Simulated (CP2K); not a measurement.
**HF/def2-SVP run of C5H6 (2-methyl-1-buten-3-yne)**

Aim: the energy change on altering one bond length of C5H6 (2-methyl-1-buten-3-yne) at HF/def2-SVP, from 2 runs. 

The results are computed with CP2K 2026.2.

**Experimental background.**

NIST CCCBDB quotes, for the gas: dipole moment 0.51 D.

The runs below are set against these values where they give the same quantity.

## 1. The molecule

C5H6: 11 atoms, total charge 0, spin state singlet. SMILES: `C#CC(=C)C`. The coordinates come from a PBE0-D4/def2-TZVP relaxation.

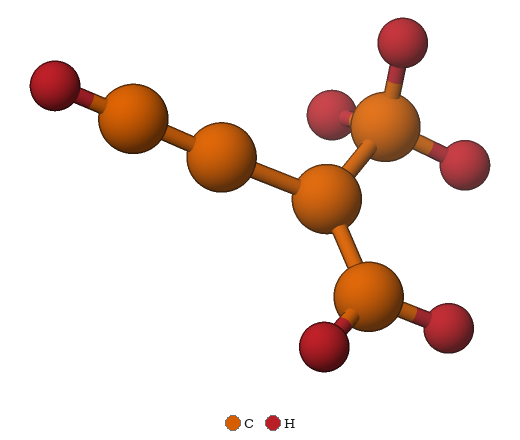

The structure, seen from a chosen angle (carbon orange, hydrogen red).

## 2. A single-point energy at HF/def2-SVP

Contents of calc.inp:

```
&GLOBAL
  PROJECT_NAME calc
  RUN_TYPE ENERGY
  PRINT_LEVEL MEDIUM
&END
&FORCE_EVAL
  METHOD Quickstep
  &DFT
    BASIS_SET_FILE_NAME ./def2_svp.basis
    POTENTIAL_FILE_NAME POTENTIAL
    CHARGE 0
    MULTIPLICITY 1
    &QS
      METHOD GAPW
      EPS_DEFAULT 1.0E-10
    &END
    &MGRID
      CUTOFF 280
      REL_CUTOFF 50
      NGRIDS 4
    &END
    &POISSON
      PERIODIC NONE
      POISSON_SOLVER MULTIPOLE
    &END
    &SCF
      SCF_GUESS ATOMIC
      EPS_SCF 1.0E-06
      MAX_SCF 40
      &OT ON
        MINIMIZER CG
        PRECONDITIONER FULL_ALL
      &END
      &OUTER_SCF
        EPS_SCF 1.0E-06
        MAX_SCF 10
      &END
    &END
    &XC
      &XC_FUNCTIONAL NONE
      &END
      &HF
        FRACTION 1
        &SCREENING
          EPS_SCHWARZ 1.0E-10
          SCREEN_ON_INITIAL_P F
        &END
        &INTERACTION_POTENTIAL
          POTENTIAL_TYPE COULOMB
        &END
        &MEMORY
          MAX_MEMORY 1050
        &END
      &END
    &END
    &PRINT
      &MOMENTS
        PERIODIC F
        REFERENCE COM
        MAX_MOMENT 1
      &END
      &MO_CUBES
        NLUMO 5
        NHOMO -1
        WRITE_CUBE F
      &END
      &LOWDIN ON
      &END
      &HIRSHFELD OFF
      &END
      &MO_MOLDEN ON
        NDIGITS 8
        NLUMO 5
      &END
    &END
  &END
  &SUBSYS
    &CELL
      ABC [angstrom] 10.7 11.7 9.5
      PERIODIC NONE
    &END
    &COORD
      UNIT bohr
      C     -2.5418706     3.3365004     1.9343237
      C     -1.4866475     1.5798110     0.9503433
      C     -0.1379500    -0.4495658    -0.1993661
      C     -1.3575792    -2.4745964    -1.0788446
      C      2.6767971    -0.1515560    -0.3456309
      H     -3.5014735     4.8768162     2.8007631
      H     -0.3305131    -4.0162349    -1.9524650
      H     -3.3926253    -2.6339003    -0.9459969
      H      3.4820094     0.0759670     1.5429614
      H      3.1722832     1.5401268    -1.4218299
      H      3.5415357    -1.7910824    -1.2455185
    &END
    &TOPOLOGY
      &CENTER_COORDINATES
      &END
    &END
    &KIND C
      BASIS_SET def2-SVP
      POTENTIAL ALL
      LEBEDEV_GRID 194
      RADIAL_GRID 100
    &END
    &KIND H
      BASIS_SET def2-SVP
      POTENTIAL ALL
      LEBEDEV_GRID 194
      RADIAL_GRID 100
    &END
  &END
&END
```

Launch:

```bash
$ OMP_NUM_THREADS=1 cp2k.psmp -i calc.inp > calc.out 2>&1
```

Log:

```text
CP2K| version string:                                       CP2K version 2026.2
[...]
 GLOBAL| Method name                                                        CP2K
[...]
 GLOBAL| Run type                                                         ENERGY
[...]
 DFT| Spin restricted Kohn-Sham (RKS) calculation                            RKS
 DFT| Multiplicity                                                             1
[...]
 DFT| Charge                                                                   0
[...]
 QS| Method:                                                                GAPW
[...]
 QS| Density cutoff [a.u.]:                                                140.0
[...]
 QS| Relative density cutoff [a.u.]:                                        25.0
[...]
                             - Atoms:                                         11
[...]
                             - Spherical basis functions:                    100
[...]
 Number of electrons:                                                         36
[...]
     1 OT CG       0.15E+00    3.0     0.28880454      -177.7827339589 -1.78E+02
[...]
     2 OT CG       0.35E+00    0.6     0.00000040      -192.6064384362 -9.18E-10
  *** SCF run converged in     2 steps ***
[...]
  Overlap energy of the core charge distribution:               0.00007593152938
  Self energy of the core charge distribution:               -154.02657684847242
  Core Hamiltonian energy:                                    -33.93558241813865
  Hartree energy:                                              63.40932557202132
  Exchange-correlation energy:                                  0.00000000000000
  Hartree-Fock Exchange energy:                               -27.94468131165055
[...]
                     Mulliken Population Analysis
 #  Atom  Element  Kind  Atomic population                           Net charge
       1     C        1          6.333111                             -0.333111
       2     C        1          5.791358                              0.208642
       3     C        1          6.267649                             -0.267649
       4     C        1          6.007440                             -0.007440
       5     C        1          5.916397                              0.083603
       6     H        2          0.924199                              0.075801
       7     H        2          0.949924                              0.050076
       8     H        2          0.941636                              0.058364
       9     H        2          0.950047                              0.049953
      10     H        2          0.950055                              0.049945
      11     H        2          0.968185                              0.031815
 # Total charge                             36.000000                  0.000000
[...]
  Dipole moment [Debye]
    X=  0.4006582E+00 Y= -0.2078258E+00 Z= -0.1472431E+00  Total=      0.4747622
[...]
 HOMO - LUMO gap [eV] :   12.522749
 ENERGY| Total FORCE_EVAL ( QS ) energy [hartree]           -192.606438436216052
[...]
```

Wall time 47 s (1 thread of Arm Neoverse V1, shared host); peak memory 0.58 GiB.

## 3. The distorted shape at the same level

Contents of run.inp:

```
&GLOBAL
    PROJECT_NAME run
    RUN_TYPE ENERGY
    PRINT_LEVEL MEDIUM
&END GLOBAL

&FORCE_EVAL
    METHOD Quickstep
    &DFT
        BASIS_SET_FILE_NAME ./def2_svp.basis
        POTENTIAL_FILE_NAME POTENTIAL
        CHARGE 0
        MULTIPLICITY 1
        &QS
            METHOD GAPW
            EPS_DEFAULT 1.0E-10
        &END QS
        &MGRID
            CUTOFF 280
            REL_CUTOFF 50
            NGRIDS 4
        &END MGRID
        &POISSON
            PERIODIC NONE
            POISSON_SOLVER MULTIPOLE
        &END POISSON
        &SCF
            SCF_GUESS ATOMIC
            EPS_SCF 1.0E-07
            MAX_SCF 100
            ADDED_MOS 5
            &DIAGONALIZATION
                ALGORITHM STANDARD
            &END DIAGONALIZATION
            &MIXING
                METHOD DIRECT_P_MIXING
                ALPHA 0.4
            &END MIXING
        &END SCF
        &XC
            &XC_FUNCTIONAL NONE
            &END XC_FUNCTIONAL
            # exact exchange
            &HF
                FRACTION 1
                &SCREENING
                    EPS_SCHWARZ 1.0E-10
                    SCREEN_ON_INITIAL_P F
                &END SCREENING
                &INTERACTION_POTENTIAL
                    POTENTIAL_TYPE COULOMB
                &END INTERACTION_POTENTIAL
                &MEMORY
                    MAX_MEMORY 1050
                &END MEMORY
            &END HF
        &END XC
        &PRINT
            &MOMENTS
                PERIODIC F
                REFERENCE COM
                MAX_MOMENT 1
            &END MOMENTS
            &MO ON
                ENERGIES T
                OCCUPATION_NUMBERS T
                NDIGITS 6
                &EACH
                    QS_SCF 0
                &END EACH
                ADD_LAST NUMERIC
            &END MO
            &LOWDIN ON
            &END LOWDIN
            &HIRSHFELD OFF
            &END HIRSHFELD
        &END PRINT
    &END DFT
    # atoms, cell and kinds
    &SUBSYS
        &CELL
            ABC [angstrom] 11.1 12.2 9.8
            PERIODIC NONE
        &END CELL
        &COORD
            SCALED T
            C    0.36179131   0.64806250   0.59706561
            C    0.41209761   0.57186578   0.54393296
            C    0.50854203   0.43983094   0.45081194
            C    0.45039788   0.35199488   0.40332214
            C    0.64273122   0.45275717   0.44291398
            H    0.31604356   0.71487398   0.64385133
            H    0.49936185   0.28512602   0.35614867
            H    0.35337986   0.34508504   0.41049561
            H    0.68111860   0.46262602   0.54489357
            H    0.66635284   0.52613422   0.38480173
            H    0.68395644   0.38164242   0.39432214
        &END COORD
        &KIND C
            BASIS_SET def2-SVP
            POTENTIAL ALL
            LEBEDEV_GRID 194
            RADIAL_GRID 100
        &END KIND
        &KIND H
            BASIS_SET def2-SVP
            POTENTIAL ALL
            LEBEDEV_GRID 194
            RADIAL_GRID 100
        &END KIND
    &END SUBSYS
&END FORCE_EVAL
```

Launch:

```bash
$ OMP_NUM_THREADS=1 cp2k.psmp run.inp > run.out
```

Log (excerpt; [...] marks lines left out):

```text
CP2K| version string:                                       CP2K version 2026.2
[...]
 GLOBAL| Method name                                                        CP2K
[...]
 GLOBAL| Run type                                                         ENERGY
[...]
 DFT| Spin restricted Kohn-Sham (RKS) calculation                            RKS
 DFT| Multiplicity                                                             1
[...]
 DFT| Charge                                                                   0
[...]
 QS| Method:                                                                GAPW
[...]
 QS| Density cutoff [a.u.]:                                                140.0
[...]
 QS| Relative density cutoff [a.u.]:                                        25.0
[...]
                             - Atoms:                                         11
[...]
                             - Spherical basis functions:                    100
[...]
 Number of electrons:                                                         36
[...]
     1 P_Mix/Diag. 0.40E+00    2.8     0.45175958      -193.7638508291 -1.94E+02
[...]
    22 DIIS/Diag.  0.15E-06    0.6     0.00000003      -192.4828859161 -4.83E-13
  *** SCF run converged in    22 steps ***
[...]
  Overlap energy of the core charge distribution:               0.00007530087837
  Self energy of the core charge distribution:               -154.02657684847242
  Core Hamiltonian energy:                                    -34.50936857855951
  Hartree energy:                                              63.98885490929305
  Exchange-correlation energy:                                  0.00000000000000
  Hartree-Fock Exchange energy:                               -27.72130352967191
[...]
                     Mulliken Population Analysis
 #  Atom  Element  Kind  Atomic population                           Net charge
       1     C        1          6.383098                             -0.383098
       2     C        1          5.952615                              0.047385
       3     C        1          6.068514                             -0.068514
       4     C        1          6.051126                             -0.051126
[...]
  Dipole moment [Debye]
    X=  0.1480512E+01 Y= -0.1776182E+01 Z= -0.1042343E+01  Total=      2.5363789
 ENERGY| Total FORCE_EVAL ( QS ) energy [hartree]           -192.482885916139594
[...]
```

Run time: 17 s. Hardware: 1 thread of Arm Neoverse V1, shared host; peak memory 0.66 GiB.

## 4. Results

Level: HF/def2-SVP.

| quantity | value |
| --- | --- |
| first shape: total energy | -192.60644 Eh |
| first shape: dipole moment | 0.47 D |
| first shape: HOMO energy | -9.20 eV |
| first shape: LUMO energy | 3.32 eV |
| first shape: HOMO–LUMO gap | 12.52 eV |
| distorted shape: total energy | -192.48289 Eh |
| distorted shape: dipole moment | 2.54 D |
| distorted shape: HOMO energy | -10.20 eV |
| distorted shape: LUMO energy | 2.96 eV |
| distorted shape: HOMO–LUMO gap | 13.16 eV |
| energy change with the C2–C3 bond stretched from 1.426 to 2.139 Å | 3.362 eV |

**Reading.** With the C2–C3 bond stretched from 1.426 to 2.139 Å the energy rises by 3.36 eV (78 kcal/mol). The first shape isn't relaxed at this level, so the change isn't measured from a minimum. Experiment gives 0.51 D for the dipole moment (NIST CCCBDB), so the computed value is 0.04 D (7 %) too low.
